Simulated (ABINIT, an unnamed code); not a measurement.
# Phonons of Rb computed with the unnamed code and ABINIT

Rb, cubic, space group Im3̄m (No. 229). All runs use LDA. The cells differ a little: a = 5.374 Å (unnamed code) and a = 5.379 Å (ABINIT).

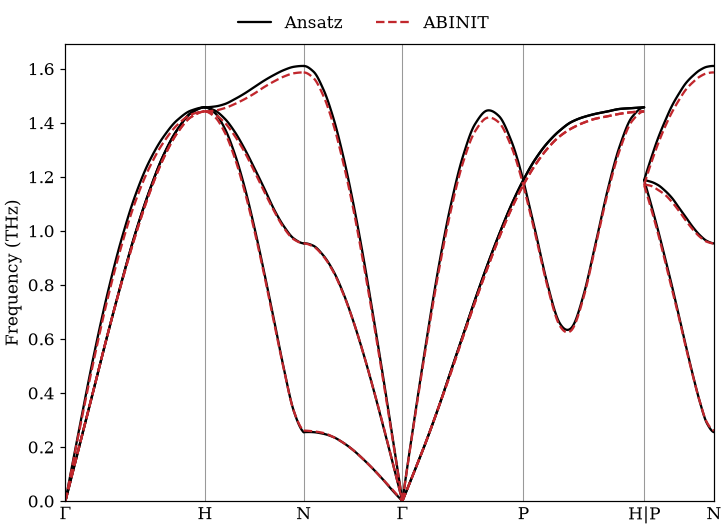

| branch at N | unnamed code (THz) | ABINIT (THz) |
| --- | --- | --- |
| 1 | 0.25 | 0.26 |
| 2 | 0.95 | 0.95 |
| 3 | 1.61 | 1.59 |

At the labelled points that lie on all the meshes, no frequency differs by more than 0.02 THz, or 1.5 % of the highest one. Besides the program, at least the pseudopotentials, the smearing, the cutoffs and the k-point meshes differ between the runs.

Measured cost of this study's runs, whether or not they are used above (LDA, Rb, 1 atom), on shared hosts:

| program | run | k-mesh | cutoff | q-mesh | hardware | wall time |
| --- | --- | --- | --- | --- | --- | --- |
| unnamed code | DFPT phonons | 16×16×16 | 420 eV | 4×4×4 | 4 threads of Arm Neoverse V1 | 3.8 min |

Each time is that of one step. Some steps read the files of earlier runs, which need not all be listed here.
